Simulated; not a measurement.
# TePt (R-3m): coupling and resistivity by level of theory

How much do the functional and the lattice constant change phonon scattering in TePt (R-3m)? The first relaxation steps of the session are not shown, so no cell shown is the starting entry, unless a step says so.

Calculated with an electronic-structure code; DFT PBEsol, scalar-relativistic, plane waves, PAW, in the first sound run; inputs show where later runs differ.

**Measured values to reproduce.**

For PtTe (flux-grown crystals), “Electronic and topological properties of the van der Waals layered superconductor PtTe” (2022, arxiv:2203.06655) gives, by low-temperature heat capacity: Sommerfeld coefficient γ (electronic heat capacity coefficient per formula unit, fit 0.63 to …) 3 mJ/(mol K²).

### 1. The cell after earlier relaxation steps

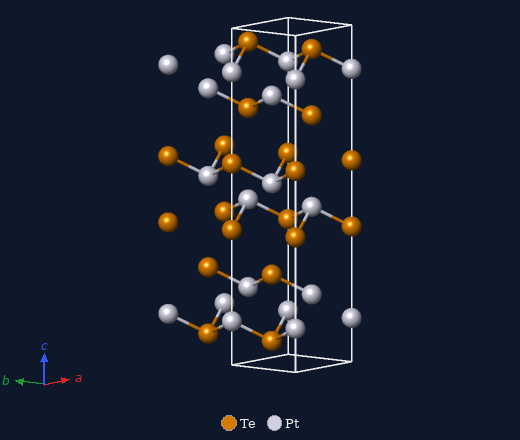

The starting structure, seen from a free direction (tellurium orange, platinum light grey). 1×2×1 cells are drawn. This picture shows the conventional cell, with its axes. Bonds to atoms that aren't drawn are left out. Some periodic images of atoms are drawn too.

### 2. Relaxing tightly for phonons

Phonons are second derivatives about the minimum, so the remaining forces must be small: the thresholds are tightened. Earlier relaxation steps are not shown.

File input.yaml:

```yaml
crystal:
  lattice:
    - [1.9806566643, 1.1435326583, 6.6233866493]
    - [-1.9806566643, 1.1435326583, 6.6233866493]
    - [0.0, -2.2870653166, 6.6233866493]
  atoms:
    - { symbol: Te, position: [0.598428031, 0.598428031, 0.598428031] }
    - { symbol: Te, position: [0.401571969, 0.401571969, 0.401571969] }
    - { symbol: Pt, position: [0.8699391236, 0.8699391236, 0.8699391236] }
    - { symbol: Pt, position: [0.1300608764, 0.1300608764, 0.1300608764] }
kpoints:
  mp_grid: { grid: [9, 9, 9] }
hamiltonian:
  xc: pbesol
scf:
  occupations: { method: methfessel_paxton, width: 0.2 }
output:
  forces: true
  stress: true
  eigenvalues: true
relax:
  adjacent_minimum: "off"
  f_tol: 0.001
  max_steps: 60
  cell: { stress_tol: 0.01 }
```

Run with:

```
$ dft run input.yaml --threads 8 --pin off --max-ram 16384MiB --backend cpu --events-out ev --progress --plain --runs-dir out
```

Numbers of over 12 decimals in the logs are rounded to 6 here.

The program printed:

```text
[the first part of the log is left out]
  E_aug_tail   = -0.000058  (compensation charges beyond the density's cutoff)
  E_ewald      = -7859.527933
  E_core_change = 1.323593  (= ΣΔE_core)
  E_smearing   = 0.001208  (= −TS)
  E_closure    = 0.000000  (closes the sum)
  Σ components = -38572.015670   (vs F -38572.015670, Δ=0.00e0)
--- Forces (eV/Å), atoms counted from 1 ---
  atom   1  Te    -0.00000000    -0.00000000     0.00003047
  atom   2  Te     0.00000000     0.00000000    -0.00003047
  atom   3  Pt    -0.00000000    -0.00000000    -0.00013701
  atom   4  Pt     0.00000000     0.00000000     0.00013701
  max |Σ_I F_I| component: 5.78e-19 eV/Å
--- Stress (GPa, compression-positive) ---
        0.001219      -0.000000       0.000000
       -0.000000       0.001219       0.000000
        0.000000       0.000000      -0.002947
  P = ⅓ Tr σ = -0.0002 GPa (-0.002 kbar)
--- Band table (eV; the first three rows and the last of 85) ---
  k-point 0: bands = ["-83.9100", "-83.8870", "-38.2261", "-38.2261", "-38.0873", "-38.0873", "-38.0474", "-37.9432", "-22.7388", "-22.7388", "-22.7346", "-22.7346", "-22.7114", "-22.7114", "-22.7087", "-22.7087", "-22.7022", "-22.7005", "1.1566", "2.7637", "7.6612", "9.0104", "9.0104", "9.7026", "9.7026", "10.1560", "11.4947", "11.4947", "12.6089", "12.6089", "12.8154", "15.1886", "15.1886", "15.4236", "15.7861", "17.4146", "17.4146", "19.1405", "20.6801", "20.9184", "20.9184"]
  k-point 1: bands = ["-83.9094", "-83.8876", "-38.2281", "-38.2261", "-38.1028", "-38.0855", "-38.0324", "-37.9434", "-22.7388", "-22.7384", "-22.7347", "-22.7341", "-22.7117", "-22.7115", "-22.7089", "-22.7083", "-22.7019", "-22.7001", "1.2853", "2.8062", "7.7949", "9.0366", "9.0814", "9.5289", "9.8662", "10.2027", "11.1570", "11.3044", "12.5851", "12.6233", "12.8780", "14.0826", "15.1227", "15.7137", "16.4013", "16.6847", "17.0736", "19.6762", "20.2682", "20.8645", "21.2556"]
  k-point 2: bands = ["-83.9076", "-83.8893", "-38.2330", "-38.2259", "-38.1273", "-38.0812", "-38.0090", "-37.9444", "-22.7388", "-22.7376", "-22.7352", "-22.7331", "-22.7125", "-22.7117", "-22.7092", "-22.7075", "-22.7012", "-22.6992", "1.6395", "2.9290", "8.0723", "8.8084", "9.1409", "9.5605", "10.1888", "10.3093", "10.9216", "10.9960", "12.4008", "12.5038", "12.7745", "13.0609", "14.4060", "14.9416", "15.8922", "16.3779", "17.6847", "19.1983", "20.0406", "21.1186", "21.9697"]
  k-point 84: bands = ["-83.9094", "-83.8876", "-38.2281", "-38.2261", "-38.1028", "-38.0855", "-38.0324", "-37.9434", "-22.7389", "-22.7385", "-22.7347", "-22.7341", "-22.7121", "-22.7120", "-22.7084", "-22.7079", "-22.7028", "-22.6993", "1.8172", "2.0074", "8.8917", "9.0444", "9.1846", "9.4349", "9.7336", "9.8191", "11.3666", "11.4959", "12.4782", "12.6200", "12.9985", "13.0696", "14.6957", "15.1760", "16.0813", "16.9673", "18.0856", "19.7979", "20.0067", "20.6451", "21.0287"]
--- Relaxed structure (5 steps of the walk, 4 accepted, 1 SCFs on fresh bases) ---
  F+E_penalty+E_count = -38572.01566975 eV   max|allowed force component| = 1.370e-4 eV/Å   (the final SCF, on the basis selected at the relaxed cell)
  cell:  # Å, volume = 90.0496 Å³
    - [1.980433, 1.143404, 6.627818]
    - [-1.980433, 1.143404, 6.627818]
    - [0, -2.286807, 6.627818]
  atoms:
    - { symbol: Te, position: [0.598377, 0.598377, 0.598377] }
    - { symbol: Te, position: [0.401623, 0.401623, 0.401623] }
    - { symbol: Pt, position: [0.869917, 0.869917, 0.869917] }
    - { symbol: Pt, position: [0.130083, 0.130083, 0.130083] }
```

It took 14 s on 8 threads of Arm Neoverse V1, shared host; peak memory 0.7 GiB; 1.8 min of CPU time.

Little changed from the start: no atom moved by 0.005 Å and no cell edge by 0.1 %.

Numbers from this step:

- pressure: -1.69e-4 GPa
- volume per atom: 22.51 Å³
- metallic on mesh: yes
- gap on the k-mesh: 0 eV

The largest force is now 1.4e-4 eV/Å and the largest stress component 0.0029 GPa.

### 3. Relaxing tightly for phonons (LDA, PAW)

The cell is relaxed at this level, with tight thresholds.

This step: DFT LDA, scalar-relativistic, plane waves, PAW.

input.yaml: that of step 2 with these lines changed.

```diff
@@ -13,3 +13,3 @@
 hamiltonian:
-  xc: pbesol
+  xc: lda
 scf:
```

Total energies of two functionals don't compare.

The program printed:

```text
[the first part of the log is left out]
  E_aug_tail   = -0.000105  (compensation charges beyond the density's cutoff)
  E_ewald      = -7940.294367
  E_core_change = 2.285061  (= ΣΔE_core)
  E_smearing   = 0.000808  (= −TS)
  E_closure    = 0.000000  (closes the sum)
  Σ components = -38145.751979   (vs F -38145.751979, Δ=0.00e0)
--- Forces (eV/Å), atoms counted from 1 ---
  atom   1  Te    -0.00000000     0.00000000     0.00001152
  atom   2  Te     0.00000000    -0.00000000    -0.00001152
  atom   3  Pt     0.00000000    -0.00000000     0.00001490
  atom   4  Pt    -0.00000000     0.00000000    -0.00001490
  max |Σ_I F_I| component: 2.60e-18 eV/Å
--- Stress (GPa, compression-positive) ---
        0.002528      -0.000000      -0.000000
       -0.000000       0.002528       0.000000
       -0.000000       0.000000       0.000519
  P = ⅓ Tr σ = 0.0019 GPa (0.019 kbar)
--- Band table (eV; the first three rows and the last of 85) ---
[...]
--- Relaxed structure (7 steps of the walk, 6 accepted, 1 SCFs on fresh bases) ---
[...]
cell:  # Å, volume = 88.0289 Å³
    - [1.966351, 1.135274, 6.572222]
    - [-1.966351, 1.135274, 6.572222]
    - [0, -2.270547, 6.572222]
  atoms:
    - { symbol: Te, position: [0.598936, 0.598936, 0.598936] }
    - { symbol: Te, position: [0.401064, 0.401064, 0.401064] }
    - { symbol: Pt, position: [0.870007, 0.870007, 0.870007] }
    - { symbol: Pt, position: [0.129993, 0.129993, 0.129993] }
```

The job ended after 19 s (8 threads; peak memory 0.69 GiB; 2.4 min of CPU time).

Step by step:

| step | energy less that of the first step (eV) | largest force component (eV/Å) | pressure (GPa) | volume (Å³) |
| --- | --- | --- | --- | --- |
| 1 | 0.0000 | 0.1714 | -2.56 | 90.01 |
| 2 | 0.0303 | 0.2938 | 5.11 | 84.73 |
| 3 | -0.0147 | 0.0171 | -0.22 | 88.21 |
| 4 | -0.0149 | 0.0117 | -0.01 | 87.98 |
| 5 | -0.0149 | 0.0070 | 0.03 | 88.03 |
| 6 | -0.0149 | 0.0011 | 0.00 | 88.03 |
| 7 | -0.0149 | 0.0000 | 0.00 | 88.03 |
| 8 | -0.0143 | 0.0000 | 0.00 | 88.03 |

The log counts 1 steps on a newly chosen plane-wave basis, not all of them marked here; energy and pressure can jump at such steps. Relaxation step 2 was tried and not accepted.

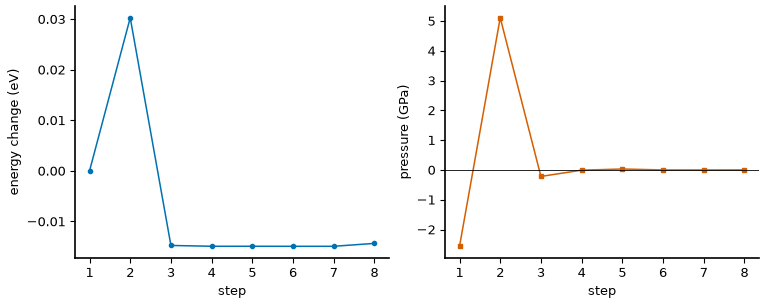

Energy and pressure along the relaxation.

| conventional cell, symmetrised | before | after | change |
| --- | --- | --- | --- |
| a (Å) | 3.961 | 3.933 | -0.7 % |
| b (Å) | 3.961 | 3.933 | -0.7 % |
| c (Å) | 19.870 | 19.717 | -0.8 % |
| volume (Å³/atom) | 22.50 | 22.01 | -2.2 % |

The atoms that moved most (Å, as changes of fractional coordinates times the final cell):

| atom | dx | dy | dz | length |
| --- | --- | --- | --- | --- |
| Te2 | 0.000 | 0.000 | -0.010 | 0.010 |
| Te1 | 0.000 | 0.000 | 0.010 | 0.010 |

Final coordinates:

```cif
data_structure
_symmetry_space_group_name_H-M 'P 1'
_symmetry_Int_Tables_number 1
_cell_length_a 6.9534
_cell_length_b 6.9534
_cell_length_c 6.9534
_cell_angle_alpha 32.854
_cell_angle_beta 32.854
_cell_angle_gamma 32.854
_cell_volume 88.03
loop_
_atom_site_label
_atom_site_type_symbol
_atom_site_fract_x
_atom_site_fract_y
_atom_site_fract_z
_atom_site_occupancy
Te1 Te 0.59894 0.59894 0.59894 1
Te2 Te 0.40106 0.40106 0.40106 1
Pt3 Pt 0.87001 0.87001 0.87001 1
Pt4 Pt 0.12999 0.12999 0.12999 1
```

Numbers from this step:

* pressure: 0.001858 GPa
* volume per atom: 22.01 Å³

The largest force is now 1.5e-5 eV/Å and the largest stress component 0.0025 GPa, small enough for phonons.

(Continued in part 2 of 5.)

[Logs are printed without paths, hosts, clocks, repeated set-up lines and the standing remarks that a program may print on its own settings, such as how far it seeks lower states.]

[Hosts, paths, dates, database ids (printed as entryN), source tags and the programs' standing remarks are cut or masked in the printed files.]
